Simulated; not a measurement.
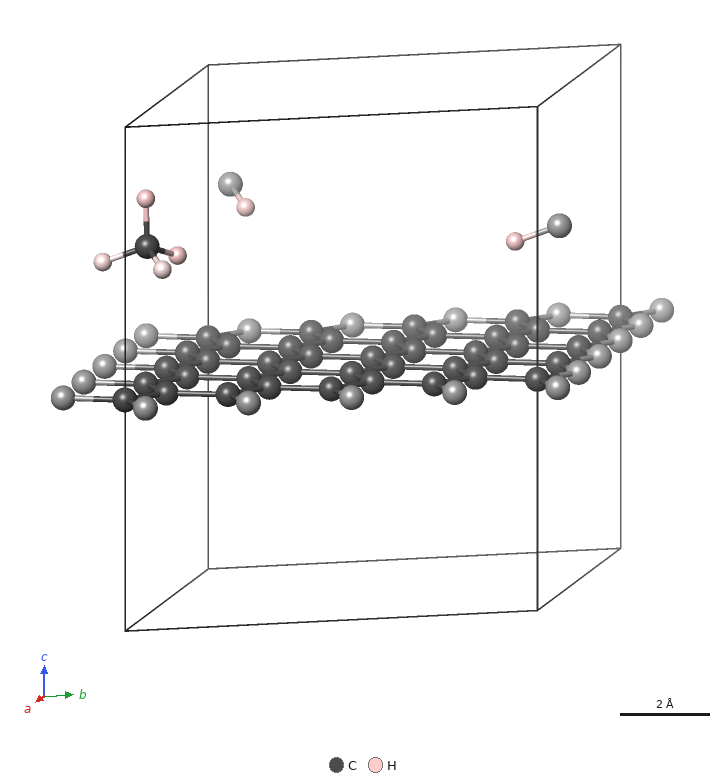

The structure (ball-and-stick view of the cell of the calculation, with the vacuum cut short, seen slightly off an axis; neighbours outside the cell are drawn fainter). Near neighbours in the crystal (not all of them lie inside the picture): C has 3 C at 1.42 Å; H has 1 C at 1.10 Å; C has 4 H at 1.10 Å.

## Single-point calculation of C₃₃H₄

C₃₃H₄ (slab, 37 atoms in the cell), computed with DFT PBE+D3(BJ), scalar-relativistic, plane waves, PAW, no spin polarisation.

The structure derives from an entry of the Crystallography Open Database. It belongs to a series of runs on one base structure; here: CH4 at a bridge C-C site, density for the difference.

## What the program printed
```
Engine: dft, aarch64-unknown-linux-gnu
Pseudopotentials: kind: paw
Pseudopotential: C, paw, valence charge 4, recommended cutoff 420 eV (normal), C.paw
Pseudopotential: H, paw, valence charge 1, recommended cutoff 420 eV (normal), H.paw
Functional definition: PBE
  parameter kappa = 0.804
  parameter beta = 0.06672455060314922
  exchange = pbe_x(kappa = kappa, mu = beta*pi^2/3)
  correlation = pbe_c(beta = beta)
Crystal: 37 atoms, lattice volume = 1746.360 Å³
Basis set: ecut = 600 eV, 58331 PW (Γ), exchange–correlation on 160×160×360 points (8 copies of the dense FFT grid, shifted against one another)
Bands: 105, of which v1, the nominal top of the filled ones, is band 68 counted from 1 (67 counted from 0)
Symmetry: 1 space group operations
Space group: P1 (ITA 1), of the structure as read, at distance tolerance 1.2e-4 Å
k-points: 5 of 9 (time reversal used)
Non-local potential: C, projectors of the file, l = 0: 2, l = 1: 2, l = 2: 1
Non-local potential: H, projectors of the file, l = 0: 2, l = 1: 1
PAW form: soft (Blöchl's): semilocal exchange-correlation on the pseudo side does not see the compensation charge
PAW one-centre angular grid: C, 110 points (default); XC on 64 Gauss nodes
PAW one-centre angular grid: H, 110 points (default); XC on 64 Gauss nodes
Initial density: read from a saved state, or passed on in memory by an earlier SCF of this step, an earlier step, the calling program or the single point that the run made first
Initial wavefunctions: pseudopotential atomic-orbital guess
Functional: x = pbe(κ = 0.804, μ = 0.2195149727645171), c = pbe(β = 0.06672455060314922)
iter 1 solved again at ethr=3.22e-7 eV; its pass at ethr=3.10e-3 eV (dr2=4.38e-4 eV) is discarded
SCF iter   1: F=—  HF=-8348.888905 eV  |F-HF|=—  |Δ(HF+E_count)|=         —  Δρ=1.79e-6  dr2=6.63e-8  ethr=3.22e-7  p=-0.004 e·Å  D=-3.72e-4 V/Å  ΔV_dip=0.01 eV  dr2_dipole=3.35e-10  V_vac-E_F(+/−)=4.25/4.25 eV  ⟨swp⟩=14.0  Hψ=7325  notcnv=0  defer=24
efield: sawtooth ramp at fractional position 0.9800 (handed on by an earlier solve), width 0.0400; the density the first Hamiltonian is built on has a dipole p = -0.004 e·Å; the dipole correction subtracts the counter field D = -3.72e-4 V/Å, which shifts the + side's vacuum level by +0.01 eV against the − side's; the planar-averaged density in the ramp window peaks in size at 7.0e-8 e/Å³
eigensolver tolerance schedule: the retry pair's looser diagonalisation over-reported the residual by 6611.07 of it (diagonalisation noise at 2.20 of the residual, at the tolerance the schedule requests for it); recorded, not acted on — ethr = c·dr2/N_el stays at c = 1.0e-1
preconditioner: auto → LDOS  [metal: Δε(μ)=0.001 eV  Ē_g=13.936 eV  σ=0.050 eV  W_gap=0.01  n_scr=172 (ndim 8)  ℏωp=10.4 eV  f_vac=0.773  D(μ)=10.03/eV (n_scr^D=36)  β→1.0]
SCF iter   2: F=—  HF=-8348.889166 eV  |F-HF|=—  |Δ(HF+E_count)|=   2.61e-4  Δρ=1.77e-6  dr2=5.43e-8  ethr=4.88e-11  p=-0.004 e·Å  D=-3.70e-4 V/Å  ΔV_dip=0.01 eV  dr2_dipole=6.35e-11  V_vac-E_F(+/−)=4.25/4.25 eV  ⟨swp⟩=32.2  Hψ=4102  notcnv=0
SCF iter   3: F=-8348.889166 eV  HF=-8348.889166 eV  |F-HF|=3.43e-9  |Δ(HF+E_count)|=   2.07e-8  Δρ=5.05e-7  dr2=2.64e-9  ethr=3.99e-11  p=-0.004 e·Å  D=-3.71e-4 V/Å  ΔV_dip=0.01 eV  dr2_dipole=5.59e-15  V_vac-E_F(+/−)=4.25/4.25 eV  ⟨swp⟩=8.8  Hψ=2417  notcnv=0
SCF 1 converged in 3 iterations: F = -8348.889166 eV  dr2 = 2.64e-9
  greatest PAW one-centre occupation: 0.673 electrons in one spin orbital (limit 2), on the C atom at site 0 (counted from 0), in its partial waves of l = 0
SCF converged after 3 iterations
Free energy (F): -8348.889166 eV
Harris-Foulkes:  -8348.889166 eV  (|F-HF|=3.43e-9)
Internal energy: -8348.876631 eV  (E = F + TS)
E sigma→0 (E₀):  -8348.882898 eV
Entropy (-TS):   -0.012535 eV (-0.339 meV/atom)
Fermi energy:    -2.337134 eV
Dipole field:    D = -0.000371 V/Å  (p = -0.003581 e·Å, saw-weighted, corrected)
Work function:   Φ+ = 4.2540 eV   Φ− = 4.2463 eV
Levels:          The Fermi level and band energies are counted from a zero that moves with the ramp; work functions are not
--- Per-component energies (eV) ---
  E_band       = -1545.491593
  E_kinetic    = 3052.298238
  E_local      = -56837.651115  (includes V_loc(G=0)·N_el)
  E_nonlocal   = 908.674628
  E_hartree    = 26782.385852
  E_xc         = -1618.752495
  E_vxc        = -2005.600170  (∫ρ·V_xc dr)
  E_paw        = -3281.111066  (= ΣΔE_a)
  E_vpaw       = -227.898921  (= ΣTr[D̂ρ^β])
  E_aug_tail   = -0.000209  (compensation charges beyond the density's cutoff)
  E_efield     = 0.000001  (sawtooth field / dipole correction)
  E_vefield    = -0.084279  (∫n·V_field dr)
  E_ewald      = 22648.296201
  E_disp       = -3.016665  (pairwise vdW)
  E_smearing   = -0.012535  (= −TS)
  E_closure    = 0.000000  (closes the sum)
  Σ components = -8348.889166   (vs F -8348.889166, Δ=0.00e0)
--- Forces (eV/Å), atoms counted from 1 ---
  atom   1  C     -0.00009023     0.00005202    -0.00315248
  atom   2  C      0.00207149    -0.00240289     0.00042975
  atom   3  C      0.00256232    -0.00142249     0.00001912
  atom   4  C      0.00235890    -0.00152087     0.00025533
  atom   5  C      0.00250199    -0.00128225     0.00025542
  atom   6  C      0.00253657    -0.00177438     0.00003020
  atom   7  C      0.00292758    -0.00177143     0.00021303
  atom   8  C      0.00280209    -0.00161881     0.00040090
  atom   9  C      0.00251568    -0.00150692     0.00001882
  atom  10  C      0.00275434    -0.00147167    -0.00013246
  atom  11  C      0.00276867    -0.00159958    -0.00011703
  atom  12  C      0.00299746    -0.00165120     0.00021277
  atom  13  C      0.00311550    -0.00059174     0.00042923
  atom  14  C      0.00267763    -0.00154384     0.00008139
  atom  15  C      0.00265036    -0.00164803    -0.00013241
  atom  16  C      0.00280315    -0.00130477     0.00002997
  atom  17  C     -0.00217298     0.00073398    -0.00024821
  atom  18  C     -0.00263503     0.00161366     0.00012702
  atom  19  C     -0.00257733     0.00153720    -0.00006281
  atom  20  C     -0.00222520     0.00128369    -0.00005181
  atom  21  C     -0.00237605     0.00114110    -0.00005816
  atom  22  C     -0.00215907     0.00154717     0.00029985
  atom  23  C     -0.00267337     0.00154391    -0.00012695
  atom  24  C     -0.00262068     0.00146463    -0.00006281
  atom  25  C     -0.00209582     0.00109900     0.00036039
  atom  26  C     -0.00267445     0.00154336     0.00034899
  atom  27  C     -0.00241732     0.00109497     0.00029987
  atom  28  C     -0.00271069     0.00147449     0.00012643
  atom  29  C     -0.00049473     0.00028595    -0.00166304
  atom  30  C     -0.00200156     0.00126354     0.00036091
  atom  31  C     -0.00217485     0.00148429    -0.00005819
  atom  32  C     -0.00172083     0.00151183    -0.00024792
  atom  33  H      0.02021176    -0.01168108     0.00367041
  atom  34  C     -0.01232813     0.00712367     0.02014435
  atom  35  H      0.00000536    -0.00000699    -0.02171762
  atom  36  H     -0.00378947     0.00743355    -0.00015396
  atom  37  H     -0.00833485    -0.00042719    -0.00016175
  max |Σ_I F_I| component: 3.35e-5 eV/Å
--- Band table (eV; the first three rows and the last of 5) ---
  k-point 0: bands = ["-21.8602", "-20.3969", "-20.3968", "-20.3967", "-20.3958", "-20.3958", "-20.3951", "-17.5805", "-17.5805", "-17.5795", "-17.5794", "-17.5793", "-17.5790", "-16.6195", "-16.6193", "-16.6188", "-15.5851", "-15.5838", "-15.5838", "-15.1112", "-12.8773", "-12.8772", "-12.8770", "-12.8768", "-12.8761", "-12.8761", "-11.3048", "-11.3046", "-11.3037", "-11.3035", "-11.3034", "-11.3030", "-9.9637", "-9.7745", "-9.7742", "-9.7736", "-9.7734", "-9.7727", "-9.7724", "-8.7709", "-8.7708", "-8.7699", "-8.2878", "-8.2541", "-8.2532", "-8.2301", "-8.2299", "-8.2299", "-7.4996", "-7.4957", "-7.4511", "-7.3991", "-7.3990", "-7.3986", "-7.3979", "-7.3972", "-7.3971", "-5.3860", "-5.3831", "-5.0769", "-5.0767", "-5.0755", "-5.0727", "-5.0698", "-5.0679", "-4.6995", "-4.6978", "-4.6960", "-0.6590", "-0.6558", "-0.6556", "0.4757", "0.4763", "0.4765", "0.4779", "0.4781", "0.4789", "0.8438", "1.5325", "2.0201", "2.7120", "2.7548", "2.7603", "2.8563", "2.8574", "2.9023", "3.0167", "3.2281", "3.4768", "3.4781", "3.5385", "3.5462", "3.5847", "3.6910", "3.9686", "3.9753", "4.0747", "4.1129", "4.1132", "4.1331", "4.5508", "4.5642", "4.5880", "4.7825", "4.7939"]
  k-point 1: bands = ["-21.6963", "-21.2064", "-20.7195", "-20.7192", "-19.7550", "-19.7548", "-19.2778", "-18.8076", "-18.8074", "-17.8822", "-17.4321", "-17.4319", "-17.0158", "-17.0156", "-16.1582", "-16.1580", "-15.1120", "-14.9199", "-14.9192", "-14.2976", "-14.2972", "-14.0780", "-13.7516", "-13.7509", "-12.0126", "-12.0120", "-11.9773", "-11.8409", "-11.8399", "-10.8553", "-10.8543", "-10.3979", "-10.3972", "-9.8213", "-9.8201", "-9.7683", "-9.2544", "-9.2535", "-9.1882", "-8.7818", "-8.7809", "-8.6210", "-8.6151", "-8.6078", "-8.2890", "-8.2877", "-8.1338", "-7.6738", "-7.6385", "-7.5826", "-7.5163", "-7.4233", "-7.4003", "-7.3995", "-7.3706", "-6.9423", "-6.5174", "-6.4138", "-6.4024", "-6.0349", "-5.7239", "-5.5389", "-4.9904", "-4.9889", "-4.8043", "-4.8023", "-3.6920", "-3.6910", "-1.0408", "-1.0392", "-0.3838", "-0.3812", "0.1799", "0.1811", "0.4386", "1.0731", "1.7043", "1.8105", "2.0885", "2.0898", "2.2329", "2.4182", "2.4215", "2.4710", "2.5692", "2.9023", "3.0078", "3.1160", "3.1450", "3.4304", "3.4905", "3.5534", "3.5801", "3.5884", "3.6233", "3.7039", "3.8557", "4.0523", "4.2009", "4.2100", "4.3960", "4.4114", "4.5571", "4.6412", "4.7925"]
  k-point 2: bands = ["-21.6963", "-21.2064", "-20.7195", "-20.7192", "-19.7550", "-19.7548", "-19.2778", "-18.8076", "-18.8074", "-17.8822", "-17.4321", "-17.4319", "-17.0158", "-17.0156", "-16.1582", "-16.1580", "-15.1120", "-14.9199", "-14.9192", "-14.2976", "-14.2972", "-14.0780", "-13.7516", "-13.7509", "-12.0126", "-12.0120", "-11.9773", "-11.8409", "-11.8399", "-10.8553", "-10.8543", "-10.3979", "-10.3972", "-9.8213", "-9.8201", "-9.7683", "-9.2544", "-9.2535", "-9.1882", "-8.7818", "-8.7809", "-8.6210", "-8.6151", "-8.6078", "-8.2890", "-8.2877", "-8.1338", "-7.6738", "-7.6385", "-7.5826", "-7.5163", "-7.4233", "-7.4003", "-7.3995", "-7.3706", "-6.9423", "-6.5174", "-6.4138", "-6.4024", "-6.0349", "-5.7239", "-5.5389", "-4.9904", "-4.9889", "-4.8043", "-4.8023", "-3.6920", "-3.6910", "-1.0408", "-1.0392", "-0.3838", "-0.3812", "0.1799", "0.1811", "0.4386", "1.0731", "1.7043", "1.8105", "2.0885", "2.0898", "2.2329", "2.4182", "2.4215", "2.4709", "2.5692", "2.9023", "3.0078", "3.1160", "3.1450", "3.4304", "3.4905", "3.5534", "3.5801", "3.5884", "3.6233", "3.7039", "3.8557", "4.0523", "4.2008", "4.2101", "4.3960", "4.4114", "4.5571", "4.6412", "4.7924"]
  k-point 4: bands = ["-21.6963", "-21.2064", "-20.7195", "-20.7192", "-19.7551", "-19.7548", "-19.2778", "-18.8077", "-18.8074", "-17.8822", "-17.4320", "-17.4320", "-17.0158", "-17.0157", "-16.1580", "-16.1578", "-15.1118", "-14.9194", "-14.9192", "-14.2984", "-14.2978", "-14.0786", "-13.7508", "-13.7508", "-12.0119", "-12.0113", "-11.9781", "-11.8405", "-11.8403", "-10.8547", "-10.8544", "-10.3981", "-10.3981", "-9.8207", "-9.8206", "-9.7683", "-9.2545", "-9.2544", "-9.1882", "-8.7804", "-8.7800", "-8.6207", "-8.6156", "-8.6068", "-8.2887", "-8.2887", "-8.1327", "-7.6753", "-7.6391", "-7.5793", "-7.5193", "-7.4238", "-7.4010", "-7.4010", "-7.3708", "-6.9412", "-6.5158", "-6.4144", "-6.4019", "-6.0368", "-5.7219", "-5.5375", "-4.9904", "-4.9901", "-4.8049", "-4.8034", "-3.6919", "-3.6893", "-1.0414", "-1.0407", "-0.3813", "-0.3809", "0.1810", "0.1820", "0.4359", "1.0732", "1.7048", "1.8098", "2.0889", "2.0896", "2.2328", "2.4184", "2.4187", "2.4705", "2.5679", "2.9037", "3.0085", "3.1167", "3.1421", "3.4314", "3.5011", "3.5599", "3.5799", "3.5807", "3.6215", "3.7042", "3.8567", "4.0564", "4.1926", "4.2038", "4.4008", "4.4097", "4.5567", "4.6396", "4.7881"]
--- Bader charges: 37 sites ---
  site symbol  charge [e]  shift [e]
     0      C      0.0030     0.0001
     1      C      0.0005     0.0000
     2      C     -0.0003     0.0000
     3      C     -0.0004     0.0000
     4      C     -0.0004     0.0000
     5      C     -0.0012     0.0000
     6      C     -0.0001     0.0000
     7      C      0.0001     0.0000
     8      C     -0.0003     0.0000
     9      C     -0.0002     0.0000
    10      C     -0.0002     0.0000
    11      C     -0.0001     0.0000
    12      C      0.0005     0.0000
    13      C     -0.0008     0.0000
    14      C     -0.0002     0.0000
    15      C     -0.0012     0.0000
    16      C     -0.0003     0.0000
    17      C      0.0002     0.0000
    18      C      0.0003     0.0000
    19      C      0.0001     0.0000
    20      C      0.0002     0.0000
    21      C     -0.0002     0.0000
    22      C      0.0003     0.0000
    23      C      0.0003     0.0000
    24      C     -0.0005     0.0000
    25      C      0.0000     0.0000
    26      C     -0.0002     0.0000
    27      C      0.0002     0.0000
    28      C      0.0032     0.0001
    29      C     -0.0005     0.0000
    30      C      0.0002     0.0000
    31      C     -0.0003     0.0000
    32      H      0.0139     0.0064
    33      C     -0.0568     0.0255
    34      H      0.0134     0.0064
    35      H      0.0139     0.0064
    36      H      0.0139     0.0064
  estimated error of the sums over rays = 1.6e-4 e
```

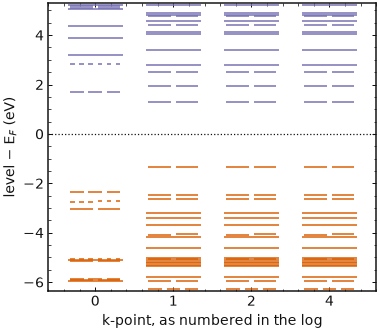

Kohn–Sham levels near the Fermi level (dotted) at the few k-points that the log prints; levels within 0.02 eV of each other stand side by side. The system is metallic on the full mesh.

This output came from the following input.

## Input
```yaml
crystal:
  lattice:
    - [9.8629104628, 1.15e-08, 0.0]
    - [-4.9314552414, 8.5415310103, 0.0]
    - [0.0, 0.0, 20.729702166]
  atoms:
    - { symbol: C, position: [0.0004156891, -0.0004171059, 0.4091067893] }
    - { symbol: C, position: [0.0004109905, 0.249537808, 0.4094480093] }
    - { symbol: C, position: [0.0004231339, 0.4995710463, 0.4099180275] }
    - { symbol: C, position: [0.0004219351, 0.7495906692, 0.4097423944] }
    - { symbol: C, position: [0.25040792, -0.0004233409, 0.4097423782] }
    - { symbol: C, position: [0.2504003524, 0.249558823, 0.4096946326] }
    - { symbol: C, position: [0.2504137048, 0.4995660473, 0.4099231911] }
    - { symbol: C, position: [0.2504210177, 0.7495775735, 0.4099429933] }
    - { symbol: C, position: [0.5004275487, -0.0004245427, 0.4099180474] }
    - { symbol: C, position: [0.500419283, 0.2495756067, 0.4099506573] }
    - { symbol: C, position: [0.5004209035, 0.4995776859, 0.4099840024] }
    - { symbol: C, position: [0.5004325364, 0.749584883, 0.4099232382] }
    - { symbol: C, position: [0.7504607893, -0.0004123884, 0.4094480664] }
    - { symbol: C, position: [0.7504277523, 0.2495708237, 0.4098404714] }
    - { symbol: C, position: [0.7504229825, 0.4995793023, 0.4099506709] }
    - { symbol: C, position: [0.7504397777, 0.7495982348, 0.4096947073] }
    - { symbol: C, position: [0.1670576483, 0.0828847499, 0.4094437468] }
    - { symbol: C, position: [0.1670730651, 0.3328838087, 0.409696321] }
    - { symbol: C, position: [0.1670942633, 0.5829012013, 0.4099395663] }
    - { symbol: C, position: [0.167092502, 0.8329060679, 0.4098121976] }
    - { symbol: C, position: [0.417088143, 0.0828991721, 0.4099148955] }
    - { symbol: C, position: [0.4170859205, 0.3328991319, 0.4099279658] }
    - { symbol: C, position: [0.4170927906, 0.5829057778, 0.4099796572] }
    - { symbol: C, position: [0.4170973724, 0.8329043086, 0.4099395901] }
    - { symbol: C, position: [0.6671110879, 0.0828947382, 0.4097603987] }
    - { symbol: C, position: [0.6670958598, 0.3329027095, 0.4099666198] }
    - { symbol: C, position: [0.6670994349, 0.5829126429, 0.4099280061] }
    - { symbol: C, position: [0.6671147627, 0.8329255152, 0.409696401] }
    - { symbol: C, position: [0.9171051101, 0.0828934551, 0.4091046191] }
    - { symbol: C, position: [0.9171038364, 0.3328874868, 0.4097603712] }
    - { symbol: C, position: [0.917099402, 0.58291044, 0.4099149006] }
    - { symbol: C, position: [0.9171138369, 0.8329409349, 0.4094437936] }
    - { symbol: H, position: [0.8943898145, 0.1057179497, 0.5586938023] }
    - { symbol: C, position: [0.9556070359, 0.0444019995, 0.5743174494] }
    - { symbol: H, position: [0.9582431937, 0.0417527409, 0.6271189536] }
    - { symbol: H, position: [0.8942923196, 0.9245040295, 0.5555979878] }
    - { symbol: H, position: [0.0755096172, 0.1056266801, 0.5556015502] }
basis:
  ecutwfc: 600.0
  fft_grid_basis: typed
kpoints:
  mp_grid: { grid: [3, 3, 1] }
hamiltonian:
  xc: pbe
  dispersion: d3bj
  pseudopotentials: { kind: paw }
scf:
  occupations: { method: gaussian, width: 0.05 }
output:
  forces: true
  eigenvalues: true
  write_density: true
  volumetric_format: npy
  bader: true
efield:
  axis: 3
  dipole_correction: true
  ramp_width: 0.04
checkpoint:
  read: start.run
  write: ck
  compress: false
  write_wavefunctions: false
  write_every: 100000
```

Launched with:
```bash
dft run input.yaml --threads 4 --pin off --max-ram 8847MiB --backend cpu --events-out ev --progress --plain --runs-dir out
```

## Results in brief

```tsv
quantity	value
outcome	converged
electrons treated	136
free energy	−8348.8892 eV
work function, top face	4.25 eV
work function, bottom face	4.25 eV
Fermi energy	−2.337 eV
gap on the k-point mesh	none (metallic)
work function (upper face)	4.25 eV
largest force (length of the vector)	0.025 eV/Å
hardware	4 threads of Arm Neoverse N1, 98 GiB of memory available, shared host
wall time	6.1 min (CPU time 24 min)
peak memory	5.6 GiB
```
